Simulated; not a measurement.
# Cl_F (0) in a 72-atom cell of ZnF2 (P4_2/mnm), part 2 of 2

One charge state (0) of a substitutional impurity in ZnF2 (P4_2/mnm), run in a cell of 72 host atoms with 1 F taken out and 1 Cl put in.

Plane-wave PAW DFT, PBEsol; relaxation and single points of a defect supercell.

So far: Starting point; Relaxing the atoms, PBEsol.

**3. Levels and charges at this geometry**

Level of this step: plane-wave PAW DFT, PBEsol; single point of a neutral defect supercell on the structure relaxed with PBEsol.

The relaxed structure is kept and the sampling changed to a 2×2×2 shifted mesh. This run also reports how far each state near the gap is spread.

The sampling is now a 2×2×2 shifted mesh.

Contents of q0.point/input.yaml:

```yaml
crystal:
  checkpoint: "../q0.relax.run"
  host: checkpoint
basis:
  ecutwfc: 420
  xc_grid: 2
hamiltonian:
  xc: pbesol
kpoints:
  mp_grid: { grid: [2, 2, 2], shift: [0.5, 0.5, 0.5] }
scf:
  occupations: { method: fermi_dirac, width: 0.01 }
  max_iter: 100
output:
  forces: true
  eigenvalues: true
  charged_corrections:
    epsilon: [2.57, 2.57, 2.68]
    static_epsilon: [8.79, 8.79, 6.75]
    defect_position: [0.401918, 0.598082, 0.5]
  eigenstates: { localisation: true }
  populations: true
  band_densities: [{ bands: [v1, v1] }, { bands: [c1, c1] }]
  write_density: true
  write_potential: true
  volumetric_format: npy
  elf: true
checkpoint:
  read: "../q0.relax.run"
  write: "../q0.point.run"
  compress: false
  write_wavefunctions: false
  write_every: 100000
```

Run with:

```sh
$ dft run input.yaml --threads 4 --pin off --max-ram 7536MiB --backend cpu --events-out ev --progress --plain --runs-dir out
```

Numbers of over 12 decimals in the logs are rounded to 6 here.

The program printed:

```text
[...]
crystal.checkpoint: the structure is that of <dir>, a `relax` run, at its step 5: its result, under pbesol at a charge of 0 e; 72 atoms read, 0 with a starting moment; crystal.structure_sha256 for this input is
[...]
Crystal: 72 atoms, lattice volume = 835.407 Å³
Basis set: ecut = 420 eV, 16327 PW (Γ), exchange–correlation on 128×128×128 points (8 copies of the dense FFT grid, shifted against one another)
Bands: 384, of which v1, the nominal top of the filled ones, is band 312 counted from 1 (311 counted from 0)
Symmetry: 1 space group operations
[...]
k-points: 4 of 8 (time reversal used)
[...]
Stability of the state it starts from, as read at its close in the unpolarized treatment: not read negative (Ritz values of 1 − χ₀K, real part plus size of imaginary part, from 1.0 to 1.5, by its mixing steps under no symmetry)
[...]
iter 1 solved again at ethr=5.97e-8 eV; its pass at ethr=3.10e-3 eV (dr2=3.72e-4 eV) is discarded
[...]
SCF iter   4: F=-117454.659429 eV  HF=-117454.659429 eV  |F-HF|=6.34e-9  |Δ(HF+E_count)|=   1.57e-7  Δρ=1.47e-6  dr2=1.34e-8  ethr=1.60e-11  ⟨swp⟩=7.0  Hψ=9960  notcnv=0
SCF 1 converged in 4 iterations: F = -117454.659429 eV  dr2 = 1.34e-8
[...]
SCF converged after 4 iterations
Free energy (F): -117454.659429 eV
[...]
Internal energy: -117454.659429 eV  (E = F + TS)
E sigma→0 (E₀):  -117454.659429 eV
Fermi energy:    5.909469 eV
[...]
--- Forces (eV/Å), atoms counted from 1 ---
  atom   1  Zn     0.00069271     0.00049136    -0.00011572
  atom   2  Zn     0.00038780    -0.00043042     0.00001221
  [... 6 atoms left out ...]
  atom   9  F      0.00004669     0.00005825     0.00091434
  [... 5 atoms left out ...]
  atom  15  F      0.00010492     0.00070500     0.00091009
  [... 9 atoms left out ...]
  atom  25  Zn    -0.00100716     0.00084532    -0.00024346
  [... 1 atom left out ...]
  atom  27  F     -0.00010949    -0.00010258     0.00209242
  atom  28  Cl     0.00304590    -0.00118713     0.00030375
  [... 19 atoms left out ...]
  atom  48  F     -0.00048717     0.00022285     0.00021572
  [... 13 atoms left out ...]
  atom  62  Zn    -0.00167718     0.00100205     0.00069447
  [... 2 atoms left out ...]
  atom  65  F     -0.00012730    -0.00120712    -0.00130612
  [... 2 atoms left out ...]
  atom  68  Zn    -0.00092549     0.00164926    -0.00089842
  [... 2 atoms left out ...]
  atom  71  F      0.00052931    -0.00069897    -0.00098227
  [... 1 atom left out ...]
  max |Σ_I F_I| component: 7.07e-6 eV/Å
--- Band table (eV) ---
[...]
[... further k-points left out ...]
--- Löwdin populations: 72 sites ---
  site symbol       q [e]
     0     Zn     10.4626
     1     Zn     10.4608
  [... 6 atoms left out ...]
     8      F      7.7066
  [... 5 atoms left out ...]
    14      F      7.7066
  [... 9 atoms left out ...]
    24     Zn     10.4911
  [... 1 atom left out ...]
    26      F      7.7072
    27     Cl      7.5367
  [... 19 atoms left out ...]
    47      F      7.7064
  [... 13 atoms left out ...]
    61     Zn     10.4911
  [... 2 atoms left out ...]
    64      F      7.7066
  [... 2 atoms left out ...]
    67     Zn     10.4911
  [... 2 atoms left out ...]
    70      F      7.7066
  [... 1 atom left out ...]
  spilling = 0.005039 (of n_electrons = 624.000000)
--- Band densities, each state counted as filled ---
  window                                       electrons  max residual (eV)  cut levels
  bands: [v1, v1]                               2.000000             3.0e-9           0
  bands: [c1, c1]                               2.000000             1.9e-5           0
```

The job ended after 2.5 min (4 threads of Arm Neoverse V1, shared host; peak memory 5.2 GiB; 9.7 min of CPU time).

The column dr2 measures how far the density is from self-consistency, as an energy; F and HF (Harris–Foulkes) agree once it is small.

Under PBEsol at a 2×2×2 shifted mesh the largest force component on this structure is 0.00 eV/Å.

From eigenstates.tsv, first k-point; energies on the run's zero. The participation number counts the atoms that a state is spread over, of 72; bands count from 0.

| spin | band | energy (eV) | occupation | participation | largest share on | share |
| --- | --- | --- | --- | --- | --- | --- |
| both | 306 | 3.572 | 2.00 | 19.5 | Cl28 | 0.20 |
| both | 307 | 3.602 | 2.00 | 33.4 | Zn49 | 0.06 |
| both | 308 | 3.659 | 2.00 | 55.2 | Zn43 | 0.05 |
| both | 309 | 3.678 | 2.00 | 30.3 | Cl28 | 0.13 |
| both | 310 | 3.731 | 2.00 | 17.1 | Cl28 | 0.19 |
| both | 311 | 3.914 | 2.00 | 14.0 | Cl28 | 0.19 |
| both | 312 | 7.908 | 0.00 | 69.5 | Zn7 | 0.02 |
| both | 313 | 9.233 | 0.00 | 59.3 | Zn56 | 0.04 |
| both | 314 | 9.245 | 0.00 | 61.8 | Zn50 | 0.03 |
| both | 315 | 9.339 | 0.00 | 65.4 | Zn2 | 0.03 |
| both | 316 | 10.102 | 0.00 | 66.3 | Zn7 | 0.02 |

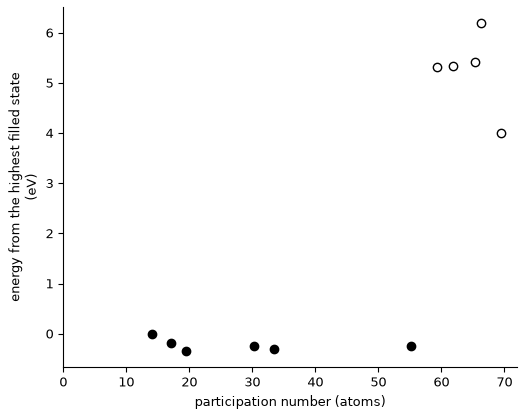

States next to the filling edge at the first k-point: energy against spread. Filled marks are occupied, open marks empty.

Under PBEsol at the first k-point of a 2×2×2 shifted mesh, the highest filled state is spread over 14 of 72 atoms, and the lowest empty one, 3.99 eV above it, is spread over 70 of 72 atoms.

Valence electrons by atom (Löwdin), nearest atoms first, with the excess over far atoms of the same element, which can also hold differences between inequivalent host sites (the log counts sites from 0):

| atom | distance from the centre (Å) | electrons | excess |
| --- | --- | --- | --- |
| Cl28 | 0.07 | 7.537 | - |
| Zn62 | 2.21 | 10.491 | 0.030 |
| Zn68 | 2.22 | 10.491 | 0.030 |
| Zn25 | 2.29 | 10.491 | 0.030 |
| F48 | 2.72 | 7.706 | 0.001 |
| F65 | 2.95 | 7.707 | 0.002 |
| F71 | 2.96 | 7.707 | 0.002 |
| F9 | 2.96 | 7.707 | 0.001 |

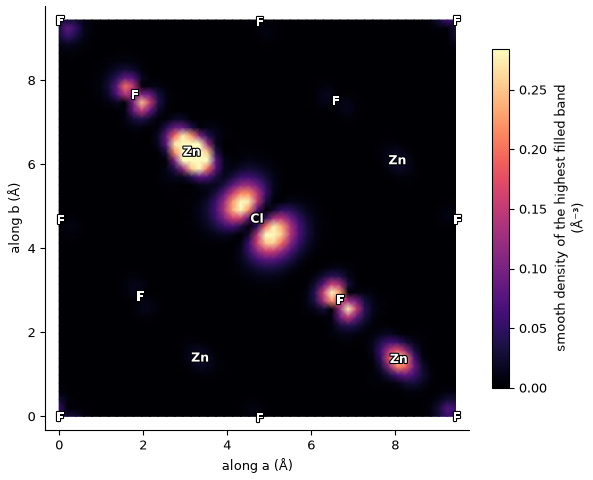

Smooth density of the highest filled band in the ab plane at fractional z = 0.500, through the centre, with atoms of Zn and F and Cl within 0.45 Å of it.

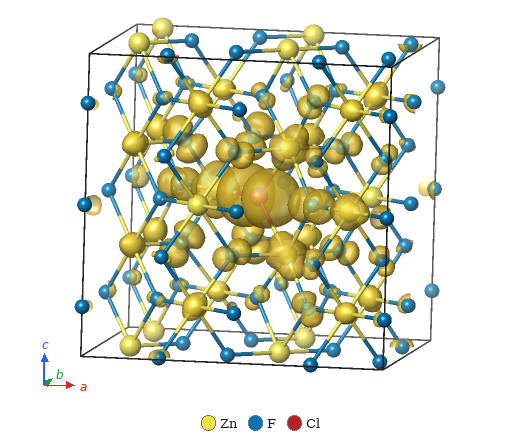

Surface of smooth density of the highest filled band = 0.015 Å⁻³, which holds about 70 % of the integral of its size. Bonds to atoms that aren't drawn are left out.

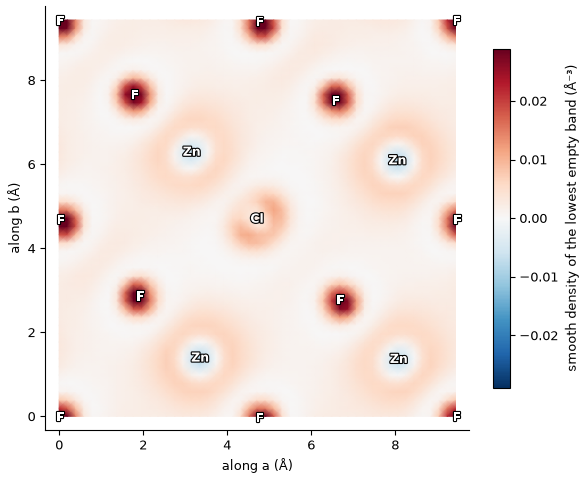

Smooth density of the lowest empty band in the ab plane at fractional z = 0.500, through the centre, with atoms of Zn and F and Cl within 0.45 Å of it.

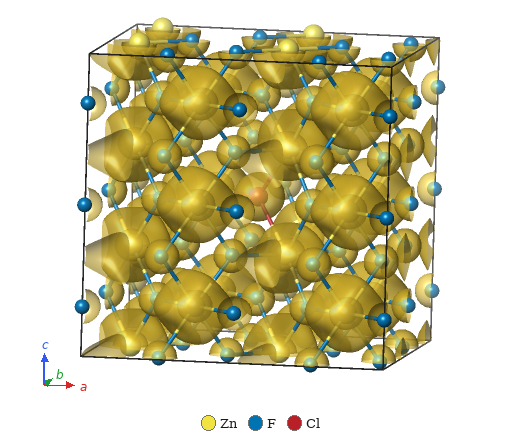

Surfaces of smooth density of the lowest empty band = ±0.0038 Å⁻³, which hold about 50 % of the integral of its size. The two colours are the two signs. Bonds to atoms that aren't drawn are left out.

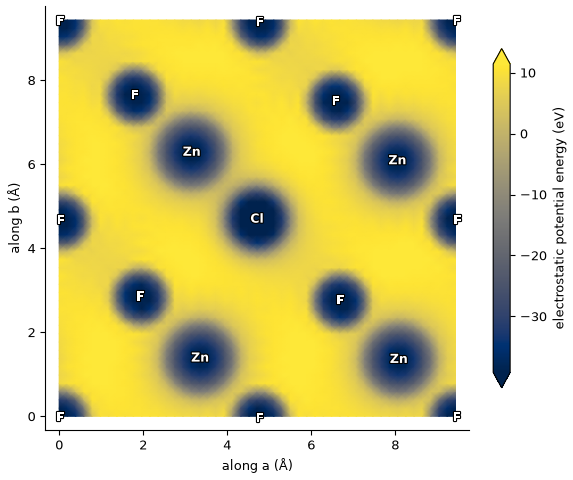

Electrostatic potential energy in the ab plane at fractional z = 0.500, through the centre, with atoms of Zn and F and Cl within 0.45 Å of it. With pseudopotentials it is smooth inside the atoms' cores, unlike the true potential.

From the caveats of place-levels on the PBEsol run of this state at a 2×2×2 shifted mesh, each cut to its opening words:

- charge 0: its displacements don't fall off away from the defect: farther atoms stand 0.042 Å off the host's places

**4. Outcome**

| Quantity | Value |
| --- | --- |
| charge | 0 |
| total moment | none, the run has no spin polarisation |
| energy gained in the first finished relaxation of this state as set up | 1.76 eV, from the randomly displaced start |
| largest displacement from the ideal sites | 0.27 Å |
| neighbours of Cl28 | Zn 2.23, Zn 2.26, Zn 2.26, F 2.78, F 2.96, F 2.96, F 2.97, F 2.97, F 2.98, F 2.98, F 3.00, F 3.00 Å |
| move of Cl28 off its site | 0.07 Å |
| highest filled state at the first k-point | spread over 14 of 72 atoms |
| lowest empty state at the first k-point | 3.99 eV above it, spread over 70 of 72 atoms |

In words: At charge 0 the cell relaxes by 1.76 eV from its start (a figure that depends in part on that start) in its first finished relaxation; after the last one (PBEsol) atoms stand up to 0.27 Å from the ideal sites; at the first k-point the highest filled state is spread over 14 of 72 atoms and the lowest empty one lies 3.99 eV above it. place-levels (PBEsol) holds charge 0 at 0 μB, and puts (+1/0) at 0.00 eV (with band filling) and (0/−1) at 3.48 eV (with band filling) above the valence top, with a gap of 3.45 eV. The energy fell by 1.760 eV from the randomly displaced start; against the sites as typed, Zn25 ends farthest off, by 0.27 Å, once the mean shift is taken out. Keep in mind: PBEsol makes the gap too small and tends to spread out bound carriers.

[Logs are printed without paths, hosts, clocks, repeated set-up lines and the standing remarks that a program may print on its own settings, such as how far it seeks lower states.]

[Hosts, paths, dates, database ids (printed as entryN), source tags and the programs' standing remarks are cut or masked in the printed files.]

[A defect's name tells the site on which it was built; relaxed atoms can leave that site.]

[For some hosts the program warned that the k-mesh of the response run may be too coarse for force constants and the static dielectric constant; such warnings are not shown here.]
